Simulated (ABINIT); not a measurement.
# Quasiparticle gap of FeAs2 (Lollingite) in ABINIT

Wanted: ground state, empty states, screening and self-energy for FeAs2 (Lollingite).

Calculated with ABINIT 10.8.3; LDA and many-body steps on it, plane waves.

**The experiments to reproduce.**

- Gap 200 meV: transport activation gap from resistivity above 200 K; electrical resistivity, thermal activation fit; bulk crystal (single crystal grown by chemical vapor transport) (“Highly Dispersive Electron Relaxation and Colossal Thermoelectricity in the Correlated Semiconductor FeSb2”, 2013, arxiv:1309.3048).

Most raw output is cut from this account.

### 1. Set-up

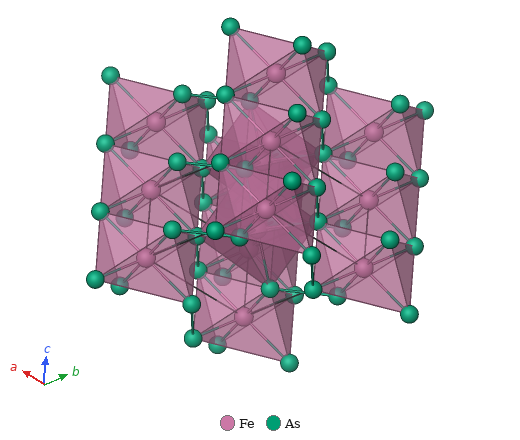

Start, viewed from a free direction; iron pink, arsenic teal. 1×1×2 cells are drawn. Some periodic images of atoms are drawn too.

The cell and positions come from the Crystallography Open Database and are kept as given unless a step says otherwise.

### 2. Ground state

This step: ABINIT 10.8.3; DFT, LDA, plane waves, norm-conserving pseudopotentials.

The ground-state density comes first.

Contents of run.abi:

```
acell 3*1.0 Angstrom
rprim 
  5.301200000000 0.000000000000 0.000000000000
  0.000000000000 5.985800000000 0.000000000000
  0.000000000000 0.000000000000 2.882200000000
ntypat 2
znucl 26 33
natom 6
typat 1 1 2 2 2 2
xred 
  0.000000000000 0.000000000000 -0.000000000000
  0.500000000000 0.500000000000 0.500000000000
  0.176300000000 0.362400000000 -0.000000000000
  0.823700000000 0.637600000000 -0.000000000000
  0.676300000000 0.137600000000 0.500000000000
  0.323700000000 0.862400000000 0.500000000000
pp_dirpath "pseudos"
pseudos "Fe.upf, As.upf"
ecut 65
ngkpt 4 4 6
nshiftk 1
shiftk 0 0 0
kptopt 1
chksymbreak 0
nband 69
occopt 1
tolvrs 1e-08
nstep 60
prtwf 0
optforces 0
optstress 0
indata_prefix "in"
outdata_prefix "out"
tmpdata_prefix "tmp"
```

Command:

```sh
OMP_NUM_THREADS=1 mpirun -n 4 abinit run.abi > log
```

Wall time 21 min (4 MPI ranks of Arm Neoverse V1, shared host); peak memory 1.1 GiB.

This step gave:

* total energy: -40433.0344 eV
* gap: 0.2389 eV
* k of the valence top: 0, 0.5, 0.1667
* k of the conduction bottom: 0, 0, 0.3333
* least direct gap: 0.4503 eV

The gap is indirect, with the least direct gap 0.21 eV higher.

### 3. Empty states on the mesh, 2×2×4 mesh, 134 bands

The sums over transitions need many empty states on a uniform mesh; this step solves for them.

run.abi, as its differences from that of step 2:

```diff
@@ -19,3 +19,3 @@
 ecut 65
-ngkpt 4 4 6
+ngkpt 2 2 4
 nshiftk 1
@@ -24,9 +24,10 @@
 chksymbreak 0
-nband 69
-occopt 1
-tolvrs 1e-08
+iscf -2
+irdden 1
+istwfk *1
+nband 134
+nbdbuf 12
+tolwfr 1e-09
 nstep 60
-prtwf 0
-optforces 0
-optstress 0
+prtvol 0
 indata_prefix "in"
```

Run time: 3.7 min. Hardware: 4 MPI ranks; peak memory 0.83 GiB; 15 min of CPU time.

Numbers from this step:

```
gap                                                           : 0.2727 eV
k of the valence top                                          : 0, 0.5, 0.25
k of the conduction bottom                                    : 0, 0, 0.25
least direct gap                                              : 0.5777 eV
k points computed                                             : 12
lowest point of the top converged band, above the valence top : 32.81 eV
```

On this mesh the gap is 0.273 eV. The earlier step found 0.239 eV, so this mesh misses an edge.

### 4. Screening, 2×2×4 mesh, 122 bands, screening to 106.1 eV

The RPA dielectric matrix is built and inverted for each q.

This step: RPA screening on LDA, plane waves, norm-conserving pseudopotentials.

run.abi, as its differences from that of step 3:

```diff
@@ -24,10 +24,11 @@
 chksymbreak 0
-iscf -2
-irdden 1
 istwfk *1
-nband 134
-nbdbuf 12
-tolwfr 1e-09
-nstep 60
-prtvol 0
+occopt 1
+irdwfk 1
+optdriver 3
+nband 122
+ecuteps 3.9
+inclvkb 2
+awtr 1
+symchi 1
 indata_prefix "in"
```

Elapsed: 5.5 min, on 4 MPI ranks; peak memory 6.6 GiB; 22 min of CPU time.

Numbers from this step:

```yaml
eps_infinity_with_local_fields_on_this_mesh_along_the_program_s_q_direction: 26.98
the_same_without_local_fields: 27.87
plasma_frequency: 43.24 eV
plane_waves_in_the_screening_matrix: 227
```

Local fields lower ε∞ by 3 %. On a Γ-centred mesh this coarse the value itself is usually too large, while a short band sum pulls it down.

### 5. Self-energy, 2×2×4 mesh, 122 bands, screening to 106.1 eV

The self-energy is evaluated for the states that the input lists, and the levels follow from it, in one-shot runs by the linearised quasiparticle equation.

This step: G0W0 on LDA, plane waves, norm-conserving pseudopotentials.

run.abi, as its differences from that of step 4:

```diff
@@ -27,8 +27,21 @@
 irdwfk 1
-optdriver 3
+optdriver 4
 nband 122
+gwcalctyp 0
+ecutsigx 65
+symsigma 1
+nkptgw 4
+kptgw 
+  0.0000000000 0.5000000000 0.2500000000
+  0.0000000000 0.0000000000 0.2500000000
+  0.5000000000 0.5000000000 0.5000000000
+  0.0000000000 0.0000000000 0.0000000000
+bdgw 
+  61 64
+  61 64
+  61 64
+  61 64
 ecuteps 3.9
-inclvkb 2
-awtr 1
-symchi 1
+irdscr 1
+ppmodel 1
 indata_prefix "in"
```

Run time: 47 s. Hardware: 4 MPI ranks; peak memory 6.2 GiB; 3.1 min of CPU time.

This step gave:

```yaml
g0w0_gap_on_the_mesh: 0.3960 eV
starting_gap_on_the_mesh: 0.2727 eV
k_of_the_valence_top: 0, 0, 0
k_of_the_conduction_bottom: 0, 0, 0.25
z_at_the_valence_top: 0.7
z_at_the_conduction_bottom: 0.721
least_direct_g0w0_gap_on_the_computed_points: 0.7280 eV
```

The gap on the mesh goes from 0.27 eV to 0.40 eV, a correction of +0.12 eV. The start differs from the 0.24 eV found before because the two sample other k points.

Limits: finite bands, cutoff and mesh; no spin polarisation; d states lean on the start; no spin-orbit coupling; coarse k mesh. v1 is the top filled band, c1 the lowest empty one. Levels before and after the correction, in eV, zero at the valence-band top of each column:

```
           conduction bottom  valence top
Kohn-Sham               0.27         0.00
     G0W0               0.40         0.00
```

|  | level | energy (eV) |
| --- | --- | --- |
| Kohn-Sham | (0 0 0.25) v2 | -0.562 |
| Kohn-Sham | (0 0 0.25) v1 | -0.399 |
| Kohn-Sham | (0 0 0.25) c1 | 0.273 |
| Kohn-Sham | (0 0 0.25) c2 | 1.027 |
| Kohn-Sham | Γ v2 | -0.111 |
| Kohn-Sham | Γ v1 | -0.031 |
| Kohn-Sham | Γ c1 | 1.614 |
| Kohn-Sham | Γ c2 | 2.490 |
| G0W0 | (0 0 0.25) v2 | -0.600 |
| G0W0 | (0 0 0.25) v1 | -0.332 |
| G0W0 | (0 0 0.25) c1 | 0.396 |
| G0W0 | (0 0 0.25) c2 | 1.023 |
| G0W0 | Γ v2 | -0.089 |
| G0W0 | Γ v1 | 0.000 |
| G0W0 | Γ c1 | 1.847 |
| G0W0 | Γ c2 | 2.450 |

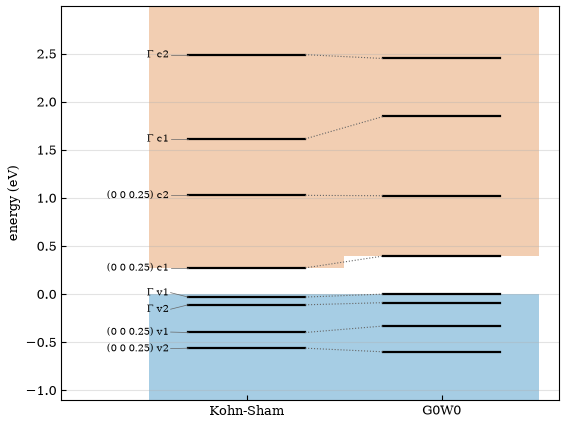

Levels before and after the correction. Shaded: valence and conduction bands.

### 6. Where the time went

Times are wall times on 4 MPI ranks of Arm Neoverse V1, shared host, good to a factor of about two.

```csv
step,time,share,memory (GiB)
ground state,21 min,67 %,1.1
empty states on the mesh,3.7 min,12 %,0.83
screening,5.5 min,18 %,6.6
self-energy,47 s,3 %,6.2
```

### 7. What came out

```
LDA gap                              : 0.24 eV, indirect
G0W0 gap on the mesh                 : 0.40 eV
G0W0 gap over the zone (rigid shift) : 0.36 eV
GW settings                          : 2×2×4 mesh, 122 bands, screening to 106.1 eV, Godby-Needs plasmon pole
known limits                         : not at the basis limit; mesh may overstate the screening; no spin polarisation; d states lean on the start; no spin-orbit coupling; coarse k mesh
```

**Reading.** G0W0 moves the gap on the mesh from 0.27 eV to 0.40 eV (+0.12 eV), with Z of 0.70 and 0.72 at the edges. The mesh misses the band edges by 0.03 eV in all; a rigid shift gives 0.36 eV for the zone. Local fields lower the RPA ε∞ on this mesh from 27.87 to 26.98; a Γ-centred mesh this coarse tends to raise both, most where the direct gap is narrow, while a short band sum lowers them. The dearest step here is «ground state». Against experiment, by G0W0@LDA: the gap of 0.36 eV lies +0.16 eV from the measured 200 meV (transport, 2013). The calculation has static nuclei and no excitons; a measured gap holds zero-point and thermal motion, which mostly lowers it. Bands and cutoff are finite, so the gap is not at the basis limit. The miss can reach some tenths of an eV and take either sign; the mesh is an error of its own. The 2×2×4 mesh is coarse for this cell, which bears on the long-range parts of exchange and screening. The RPA ε∞ on this mesh reaches over 25; with a narrow direct gap a coarse mesh can overstate it, and the correction is then too small. The runs have no spin polarisation. For a closed low-spin shell that is the natural state; where a d or f shell is open it is a constraint, and the gap is then not the crystal's own. With d states at the gap, one-shot GW leans hard on its start. The many-body steps are scalar-relativistic: spin-orbit coupling is not in them.

[Paths, hosts, dates, memory and timing lines, banners, echoed tables and standing remarks are left out of the program output.]

[Logs are printed without paths, hosts, clocks, repeated set-up lines and the standing remarks that a program may print on its own settings, such as how far it seeks lower states.]

[Runs of the session that timed out or met a known fault of the program may be left out.]

[Hosts, paths, dates, database ids (printed as entryN), source tags and the programs' standing remarks are cut or masked in the printed files.]

[G0W0 gaps are taken among the corrected bands and points alone; a level outside them can change the order at an edge.]

[Where the unnamed code stands beside ABINIT at settings called matched, ABINIT's density can come from a denser mesh and the files from another edition; pairs whose starting gaps differed by over 0.03 eV were left out, so agreement reads better than it is.]
